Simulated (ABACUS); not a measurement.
## Band-structure run of GaAs (part 1 of 2)

GaAs (F-43m, 2 atoms in the cell), computed with Kohn-Sham DFT of a periodic cell, PBE, spin-orbit coupling, PseudoDojo NC FR 0.4 PBE standard, no spin polarisation (ABACUS 3.10.1).

The structure derives from an entry of the Crystallography Open Database. It belongs to a series of runs on one base structure; here: bands on the converged density.

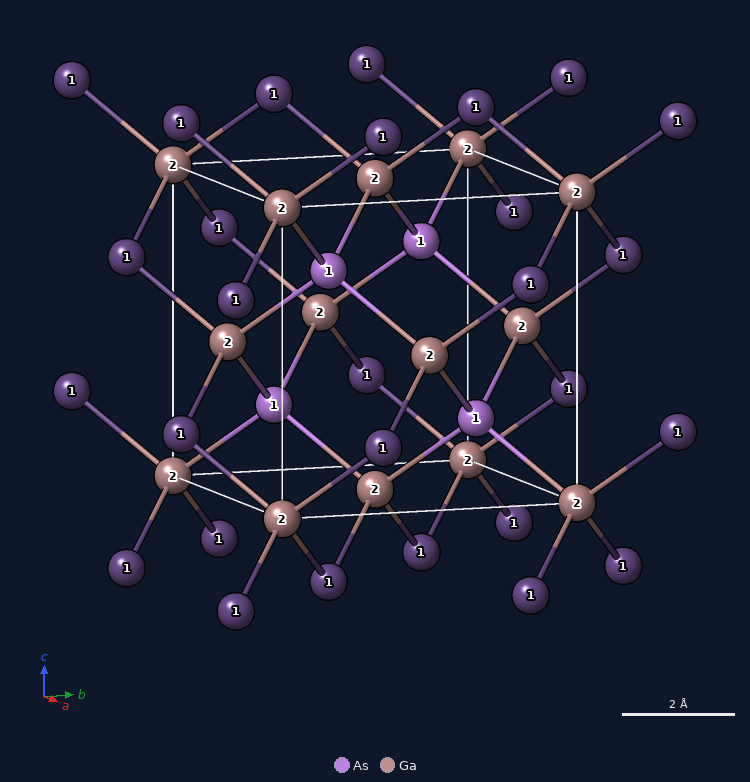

Fig. 1: The structure (ball-and-stick view of the cell 4 times as large as that of the calculation, set on its symmetry axes, seen slightly off an axis; neighbours outside the cell are drawn fainter; atoms are numbered from 1 in the order of the input). Near neighbours in the crystal (not all of them lie inside the picture): As has 4 Ga at 2.45 Å; Ga has 4 As at 2.45 Å.

**The input**
```
INPUT_PARAMETERS
suffix              GaAs
calculation         nscf
basis_type          lcao
pseudo_dir          ./
orbital_dir         ./
symmetry            -1
dft_functional      pbe
ecutwfc             100.0
pseudo_rcut         10
nspin               4
nbands              48
ks_solver           genelpa
smearing_method     fd
smearing_sigma      0.00367493
scf_thr             1e-07
scf_nmax            100
mixing_type         broyden
mixing_beta         0.4
noncolin            0
lspinorb            1
init_chg            file
out_band            1
```

**File STRU**
```
ATOMIC_SPECIES
As 74.9216 As.upf
Ga 69.7230 Ga.upf

NUMERICAL_ORBITAL
As_confined-atom_7au_2s2p2d.orb
Ga_confined-atom_8au_2s2p2d.orb

LATTICE_CONSTANT
1.8897261246

LATTICE_VECTORS
0.0000000000 2.8268500000 2.8268500000
2.8268500000 0.0000000000 2.8268500000
2.8268500000 2.8268500000 0.0000000000

ATOMIC_POSITIONS
Direct

As
0.0
1
0.7500000000 0.7500000000 0.7500000000 1 1 1

Ga
0.0
1
0.0000000000 0.0000000000 0.0000000000 1 1 1
```

**File KPT**
```
K_POINTS
12
Line
0.00000000 0.00000000 0.00000000 10 // G
0.50000000 0.00000000 0.50000000 10 // X
0.50000000 0.25000000 0.75000000 10 // W
0.37500000 0.37500000 0.75000000 10 // K
0.00000000 0.00000000 0.00000000 10 // G
0.50000000 0.50000000 0.50000000 10 // L
0.62500000 0.25000000 0.62500000 10 // U
0.50000000 0.25000000 0.75000000 10 // W
0.50000000 0.50000000 0.50000000 10 // L
0.37500000 0.37500000 0.75000000 1 // K
0.62500000 0.25000000 0.62500000 10 // U
0.50000000 0.00000000 0.50000000 1 // X
```

Hardware: 4 threads of Intel Xeon (Granite Rapids), 16 GiB of memory available, shared host.

Launched with:
```bash
OMP_NUM_THREADS=1 mpirun -np 4 abacus > log
```

**Log**
```
ABACUS v3.10.1

               Atomic-orbital Based Ab-initio Computation at UStc

 ------------------------------------------------------------------------------------

 READING GENERAL INFORMATION
                           global_out_dir = OUT.GaAs/
                           global_in_card = INPUT
                               pseudo_dir = ./
                              orbital_dir = ./
                                    DSIZE = 4
                                    GSIZE = 1

 READING UNITCELL INFORMATION
                                    ntype = 2
                  lattice constant (Bohr) = 1.88973
              lattice constant (Angstrom) = 1

 READING ATOM TYPE 1
                               atom label = As
                      L=0, number of zeta = 2
                      L=1, number of zeta = 2
                      L=2, number of zeta = 2
             number of atom for this type = 1
               magnetization of element 1 = [ 0, 0, 0 ]

 READING ATOM TYPE 2
                               atom label = Ga
                      L=0, number of zeta = 2
                      L=1, number of zeta = 2
                      L=2, number of zeta = 2
             number of atom for this type = 1
               magnetization of element 2 = [ 0, 0, 0 ]

                        TOTAL ATOM NUMBER = 2
DIRECT COORDINATES
    atom                   x                   y                   z     mag                  vx                  vy                  vz
taud_As1            0.7500000000        0.7500000000        0.7500000000  0.0000        0.0000000000        0.0000000000        0.0000000000
taud_Ga1            0.0000000000        0.0000000000        0.0000000000  0.0000        0.0000000000        0.0000000000        0.0000000000

                          Volume (Bohr^3) = 304.884
                             Volume (A^3) = 45.1791

 Lattice vectors: (Cartesian coordinate: in unit of a_0)
                   +0            +2.82685            +2.82685
             +2.82685                  +0            +2.82685
             +2.82685            +2.82685                  +0
 Reciprocal vectors: (Cartesian coordinate: in unit of 2 pi/a_0)
            -0.176875           +0.176875           +0.176875
            +0.176875           -0.176875           +0.176875
            +0.176875           +0.176875           -0.176875
 The esolver type has been set to : ksdft_lcao

                PAO radial cut off (Bohr) = 10

 Read in pseudopotential file is As.upf
                     pseudopotential type = NC
          exchange-correlation functional = PBE
                 nonlocal core correction = 1
                        valence electrons = 15
                                     lmax = 2
                           number of zeta = 5
                     number of projectors = 10
                           L of projector = 0
                           L of projector = 0
                           L of projector = 1
                           L of projector = 1
                           L of projector = 1
                           L of projector = 1
                           L of projector = 2
                           L of projector = 2
                           L of projector = 2
                           L of projector = 2
                PAO radial cut off (Bohr) = 10

 Read in pseudopotential file is Ga.upf
                     pseudopotential type = NC
          exchange-correlation functional = PBE
                 nonlocal core correction = 1
                        valence electrons = 13
                                     lmax = 2
                           number of zeta = 5
                     number of projectors = 10
                           L of projector = 0
                           L of projector = 0
                           L of projector = 1
                           L of projector = 1
                           L of projector = 1
                           L of projector = 1
                           L of projector = 2
                           L of projector = 2
                           L of projector = 2
                           L of projector = 2
     initial pseudo atomic orbital number = 36

 SETUP THE ELECTRONS NUMBER
            electron number of element As = 15
      total electron number of element As = 15
            electron number of element Ga = 13
      total electron number of element Ga = 13
            AUTOSET number of electrons:  = 28
                           occupied bands = 28
                                   NLOCAL = 72
                                   NBANDS = 48
                                   NBANDS = 48
                                   NLOCAL = 72

%%%%%%%%%%%%%%%%%%%%%%%%%%%%%%%%%%%%%%%%%%%%%%%%%%%%%%%%%%%%%%%%%%%%%%%%%%%%%%%%%%%%%%%%%%%%%%%%%%%%%%%%%%
 Warning: the number of valence electrons in pseudopotential > 5 for As: [Ar] 3d10 4s2 4p3
 Warning: the number of valence electrons in pseudopotential > 3 for Ga: [Ar] 3d10 4s2 4p1
 Pseudopotentials with additional electrons can yield (more) accurate outcomes, but may be less efficient.
 If you're confident that your chosen pseudopotential is appropriate, you can safely ignore this warning.
%%%%%%%%%%%%%%%%%%%%%%%%%%%%%%%%%%%%%%%%%%%%%%%%%%%%%%%%%%%%%%%%%%%%%%%%%%%%%%%%%%%%%%%%%%%%%%%%%%%%%%%%%%

 SETUP THE PLANE WAVE BASIS
 energy cutoff for charge/potential (unit:Ry) = 400
            fft grid for charge/potential = [ 50, 50, 50 ]
                        fft grid division = [ 5, 5, 5 ]
        big fft grid for charge/potential = [ 10, 10, 10 ]
                                     nbxx = 300
                                     nrxx = 37500

 SETUP PLANE WAVES FOR CHARGE/POTENTIAL
                    number of plane waves = 41151
                         number of sticks = 1573

 PARALLEL PW FOR CHARGE/POTENTIAL
     PROC   COLUMNS(POT)             PW
        1            394          10289
        2            393          10287
        3            393          10288
        4            393          10287
 --------------- sum -------------------
        4           1573          41151
                            number of |g| = 388
                                  max |g| = 36.1653
                                  min |g| = 0

----------- Double Check Mixing Parameters Begin ------------
mixing_type: broyden
mixing_beta: 0.4
mixing_gg0: 1
mixing_gg0_min: 0.1
mixing_beta_mag: 1.6
mixing_gg0_mag: 0
mixing_ndim: 8
----------- Double Check Mixing Parameters End ------------

 SETUP K-POINTS
                                    nspin = 4
                                   nkstot = 102
K-POINTS DIRECT COORDINATES
 KPOINTS    DIRECT_X    DIRECT_Y    DIRECT_Z  WEIGHT
       1  0.00000000  0.00000000  0.00000000  1.0000
       2  0.05000000  0.00000000  0.05000000  1.0000
       3  0.10000000  0.00000000  0.10000000  1.0000
       4  0.15000000  0.00000000  0.15000000  1.0000
       5  0.20000000  0.00000000  0.20000000  1.0000
       6  0.25000000  0.00000000  0.25000000  1.0000
       7  0.30000000  0.00000000  0.30000000  1.0000
       8  0.35000000  0.00000000  0.35000000  1.0000
       9  0.40000000  0.00000000  0.40000000  1.0000
      10  0.45000000  0.00000000  0.45000000  1.0000
      11  0.50000000  0.00000000  0.50000000  1.0000
      12  0.50000000  0.02500000  0.52500000  1.0000
      13  0.50000000  0.05000000  0.55000000  1.0000
      14  0.50000000  0.07500000  0.57500000  1.0000
      15  0.50000000  0.10000000  0.60000000  1.0000
      16  0.50000000  0.12500000  0.62500000  1.0000
      17  0.50000000  0.15000000  0.65000000  1.0000
      18  0.50000000  0.17500000  0.67500000  1.0000
      19  0.50000000  0.20000000  0.70000000  1.0000
      20  0.50000000  0.22500000  0.72500000  1.0000
      21  0.50000000  0.25000000  0.75000000  1.0000
      22  0.48750000  0.26250000  0.75000000  1.0000
      23  0.47500000  0.27500000  0.75000000  1.0000
      24  0.46250000  0.28750000  0.75000000  1.0000
      25  0.45000000  0.30000000  0.75000000  1.0000
      26  0.43750000  0.31250000  0.75000000  1.0000
      27  0.42500000  0.32500000  0.75000000  1.0000
      28  0.41250000  0.33750000  0.75000000  1.0000
      29  0.40000000  0.35000000  0.75000000  1.0000
      30  0.38750000  0.36250000  0.75000000  1.0000
[... 72 further k points ...]

           k-point number in this process = 102
       minimum distributed K point number = 102

[... K-POINTS CARTESIAN COORDINATES: 102 rows ...]

[... K-POINTS DIRECT COORDINATES: 102 rows ...]

 SETUP PLANE WAVES FOR WAVE FUNCTIONS
     energy cutoff for wavefunc (unit:Ry) = 100
              fft grid for wave functions = [ 50, 50, 50 ]
                    number of plane waves = 6231
                         number of sticks = 439

 PARALLEL PW FOR WAVE FUNCTIONS
     PROC   COLUMNS(POT)             PW
        1            110           1558
        2            110           1558
        3            109           1557
        4            110           1558
 --------------- sum -------------------
        4            439           6231

 SET NONLOCAL PSEUDOPOTENTIAL PROJECTORS
 SET NONLOCAL PSEUDOPOTENTIAL PROJECTORS
 max number of nonlocal projetors among all species is 10

 -------------------------------------------
 NONSELF-CONSISTENT
 -------------------------------------------

 SETUP SEARCHING RADIUS FOR PROGRAM TO SEARCH ADJACENT ATOMS
                  longest orb rcut (Bohr) = 8
   longest nonlocal projector rcut (Bohr) = 1.94
                     search radius (Bohr) = 19.9
              searching radius is (Bohr)) = 19.9
         searching radius unit is (Bohr)) = 1.89
                         PeriodicBoundary = 1
                        Radius(unit:lat0) = 10.5
                                   glayer = [ 5, 5, 5 ]
                             glayer_minus = [ 4, 4, 4 ]

Find the coordinate range of the input atom(unit:lat0).
                                  min_tau = [ -22.6, -22.6, -22.6 ]
                                  max_tau = [ 26.9, 26.9, 26.9 ]
                                BoxNumber = [ 9, 9, 9 ]

 SETUP EXTENDED REAL SPACE GRID FOR GRID INTEGRATION
                          real space grid = [ 50, 50, 50 ]
                 big cell numbers in grid = [ 10, 10, 10 ]
             meshcell numbers in big cell = [ 5, 5, 5 ]
                        extended fft grid = [ 13, 13, 13 ]
                dimension of extened grid = [ 37, 37, 37 ]
                            UnitCellTotal = 125
              Atom number in sub-FFT-grid = 2
    Local orbitals number in sub-FFT-grid = 72
                                ParaV.nnr = 95256
                                 init_chg = file
 try to read charge from file
 Read in the charge density: OUT.GaAs//GaAs-CHARGE-DENSITY.restart

 LCAO ALGORITHM --------------- ION=   1  ELEC=   1--------------------------------
[... levels at 102 k points of this process ...]

total magnetism (Bohr mag/cell)	-6.60779e-14	5.22905e-15	-1.27972e-13
       absolute magnetism (Bohr mag/cell) = 6.08465e-13

 Density error is 0.00000000000
----------------------------------------------------------
     Energy           Rydberg                 eV
----------------------------------------------------------
 E_KohnSham     -365.0526496802      -4966.7961056490
 E_KS(sigma->0) -365.0526449056      -4966.7960406870
 E_Harris       -365.0526496802      -4966.7961056490
 E_band         -21.7109150728       -295.3921537835
 E_one_elec     -191.9878931918      -2612.1292944243
 E_Hartree      114.6991025699       1560.5613504373
 E_xc           -89.4110157283       -1216.4992778730
 E_Ewald        -198.3528337807      -2698.7287538649
 E_entropy(-TS) -0.0000095492        -0.0001299241
 E_descf        0.0000000000         0.0000000000
 E_exx          0.0000000000         0.0000000000
 E_Fermi        0.6802143575         9.2547911238
```

Hardware: the ABACUS run behind this (2 atoms in its input, one SCF iteration), on 4 MPI ranks of Intel Xeon 6975P-C (Granite Rapids).
